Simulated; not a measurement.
**AlBeH₂ (doublet): correlated methods under varied settings at twist about Al1–Be2 = 60.6°**

Aim: run AlBeH₂ (doublet) at one geometry under a spread of methods and options, and see what each costs and gives.

Method: the settings change from run to run; program: unnamed code, Gaussian basis.

12 further runs of the same task are left out: 10 that didn't finish, 2 set aside as unsound or not needed. Runs told in other sessions of the task aren't counted.

## (1) The system

The geometry derives from a PBE0/def2-TZVP stationary point (not a proven minimum). One half is turned about the bond named; the halves are rigid.

4 atoms, charge 0, spin multiplicity 2.

Atoms are counted from 1 here; the program's logs count them from 0.

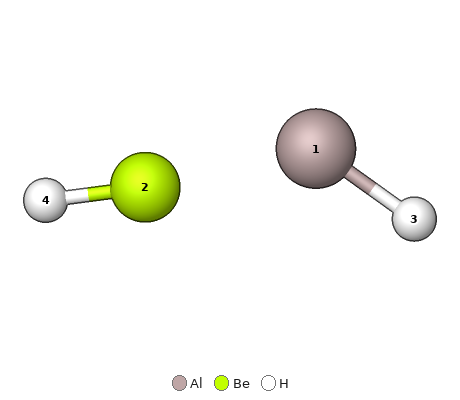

The geometry (aluminium light grey, beryllium green, hydrogen white); atoms are numbered from 1 in the order of the file.

## (2) CASSCF(5,7)/6-31G

The input, in.yaml:

```yaml
crystal:
  periodic: [false, false, false]
  atoms:
    - {symbol: Al, position_ang: [0.005625, -0.090509, 0.612161]}
    - {symbol: Be, position_ang: [0.005625, 0.142245, -1.695055]}
    - {symbol: H, position_ang: [0.005625, 0.994918, 1.791755]}
    - {symbol: H, position_ang: [-0.206500, 0.156066, -3.022899]}
basis:
  gaussian: {orbitals: 6-31G}
magnetization: {spin_polarized: false, initial_magnetization: 1}
correlation: {active_space: {window: {electrons: 5, orbitals: 7}, states: [{multiplicity: 2, weights: [1, 0.5, 1]}, {multiplicity: 4, weights: [1]}]}}
```

On the command line:

```sh
$ dft run in.yaml --threads 1 --pin off --events-out ev --progress --plain --max-ram 2393MiB
```

Output:

```text
Functional definition: HF
  name "HF"
  cite "Fock, Z. Phys. 61, 126 (1930) doi:10.1007/BF01340294"
  parent pbe
  exchange = exact_x
  correlation = 0
542 factors; integrals over basis functions are off by at most 2.4e-7 eV
mean field evaluation 1: about -7009.1062 eV, gradient 9.0e0 eV
mean field evaluation 2: about -7009.1061 eV, gradient 9.0e0 eV
mean field evaluation 4: about -7010.0645 eV, gradient 5.7e-1 eV
mean field evaluation 8: about -7010.0729 eV, gradient 4.3e-3 eV
mean field evaluation 16: about -7009.6654 eV, gradient 1.4e0 eV
mean field -7010.07293774 eV, -257.6154288640 hartree, gradient 2.0e-6 eV, S^2 0.750000; 4 other end points of the search recorded, 0 dependent functions left out
reference -7010.07293774 eV, -257.6154288640 hartree; 10, 9 occupied and 16, 17 virtual orbitals, 542 factors
state -7010.94422285 eV, -257.6474480010 hartree
state -7010.19311025 eV, -257.6198451221 hartree
state -7008.04338872 eV, -257.5408443132 hartree
state -7008.32898266 eV, -257.5513396967 hartree
2 active orbitals were swapped for others, from the solution at -7009.12842048 eV, -257.5807184946 hartree to that at -7009.26089982 eV, -257.5855870205 hartree; typed "places" are swapped only where nearly empty or full, and so, without "given_window_search", are "orbital_numbers", "shells" and a window whose orbitals a file names under [Active]
Total energy: -7009.26089982 eV, -257.5855870205 hartree
```

Run time: 3.9 s. Hardware: 1 thread of INTEL XEON PLATINUM 8581C at 2.30GHz, shared host.

From the report: 735 determinants; active occupations (of the averaged states) 1.96, 1.61, 0.71, 0.44, 0.24, 0.03, 0.01.

## (3) CASCI(1,4)/def2-SVP

Changes to in.yaml since step 2:

```diff
@@ -8,4 +8,4 @@
 basis:
-  gaussian: {orbitals: 6-31G}
+  gaussian: {orbitals: def2-SVP}
 magnetization: {spin_polarized: false, initial_magnetization: 1}
-correlation: {active_space: {window: {electrons: 5, orbitals: 7}, states: [{multiplicity: 2, weights: [1, 0.5, 1]}, {multiplicity: 4, weights: [1]}]}}
+correlation: {active_space: {window: {electrons: 1, orbitals: 4}, fixed_orbitals: true}}
```

Launched as before.

Output:

```text
Functional definition: HF
  name "HF"
  cite "Fock, Z. Phys. 61, 126 (1930) doi:10.1007/BF01340294"
  parent pbe
  exchange = exact_x
  correlation = 0
390 factors; integrals over basis functions are off by at most 6.8e-4 eV
mean field evaluation 1: about -7007.3415 eV, gradient 9.5e0 eV
mean field evaluation 2: about -7007.3896 eV, gradient 9.7e0 eV
mean field evaluation 4: about -7008.3791 eV, gradient 6.6e-1 eV
mean field evaluation 8: about -7008.3905 eV, gradient 2.7e-1 eV
mean field evaluation 16: about -7008.3238 eV, gradient 1.0e0 eV
mean field evaluation 32: about -7007.5805 eV, gradient 5.5e-1 eV
mean field -7008.39485350 eV, -257.5537604055 hartree, gradient 4.2e-6 eV, S^2 0.750000; 4 other end points of the search recorded, 0 dependent functions left out
reference -7008.39485350 eV, -257.5537604055 hartree; 10, 9 occupied and 27, 28 virtual orbitals, 390 factors
state -7008.39485350 eV, -257.5537604055 hartree
Total energy: -7008.39485350 eV, -257.5537604055 hartree
```

Wall time 0.18 s (1 thread of INTEL XEON PLATINUM 8581C at 2.30GHz, shared host).

From the report: 4 determinants; active occupations 1.00, 0.00, 0.00, 0.00. With so small a space the active step adds no correlation: the energy is the mean field's.

## (4) CISD/def2-TZVP

Changes to in.yaml since step 3:

```diff
@@ -8,4 +8,5 @@
 basis:
-  gaussian: {orbitals: def2-SVP}
+  gaussian: {orbitals: def2-TZVP}
 magnetization: {spin_polarized: false, initial_magnetization: 1}
-correlation: {active_space: {window: {electrons: 1, orbitals: 4}, fixed_orbitals: true}}
+correlation: {active_space: {ras: {orbitals: [3, 1, 58], electrons: 7, max_holes: 2, max_particles: 2}, fixed_orbitals: true}}
+output: {forces: true}
```

Launched as before.

Output, shortened:

```text
Functional definition: HF
  name "HF"
  cite "Fock, Z. Phys. 61, 126 (1930) doi:10.1007/BF01340294"
  parent pbe
[...]
483 factors; integrals over basis functions are off by at most 9.9e-4 eV
[...]
mean field -7011.12702667 eV, -257.6541659176 hartree, gradient 3.2e-6 eV, S^2 0.750000; 4 other end points of the search recorded, 0 dependent functions left out
reference -7011.12702667 eV, -257.6541659176 hartree; 10, 9 occupied and 58, 59 virtual orbitals, 483 factors
state -7014.35796024 eV, -257.7729005361 hartree
[...]
Total energy: -7014.35796024 eV, -257.7729005361 hartree
Atom 0 at     0.005625    -0.090509     0.612161 Å, force     0.035510    -0.010917     0.204671 eV/Å
Atom 1 at     0.005625     0.142245    -1.695055 Å, force    -0.181196     0.116621    -0.149548 eV/Å
Atom 2 at     0.005625     0.994918     1.791755 Å, force     0.020427    -0.054396    -0.117215 eV/Å
Atom 3 at    -0.206500     0.156066    -3.022899 Å, force     0.125259    -0.051308     0.062092 eV/Å
Dipole moment:     0.071586    -0.021699    -0.004422 e Å
```

Wall time 9 s (1 thread of INTEL XEON PLATINUM 8581C at 2.30GHz, shared host); peak memory 0.8 GiB.

From the report: 81,494 determinants.

## (5) All runs side by side

| level | correlated | functions | energy (eV) | time |
| --- | --- | --- | --- | --- |
| CASSCF(5,7)/6-31G (mean of several states) |  | 26 | -7009.2609 | 3.9 s |
| CASCI(1,4)/def2-SVP |  | 37 | -7008.3949 | 0.18 s |
| CISD/def2-TZVP | outside noble gas | 68 | -7014.3580 | 9 s |

## (6) Outcome

| quantity | value |
| --- | --- |
| runs | 3 |
| quickest | CASCI(1,4)/def2-SVP, 0.18 s |
| slowest | CISD/def2-TZVP, 9 s |

**Reading.** Total energies in different bases, with other cores or another treatment of relativity can't be set against each other. CISD/def2-TZVP took 50 times as long as CASCI(1,4)/def2-SVP; the jobs differ in more than the method.

Hardware for the timed runs behind this: one thread of Intel Xeon Platinum 8581C. The machines were shared, and the program was a development build.
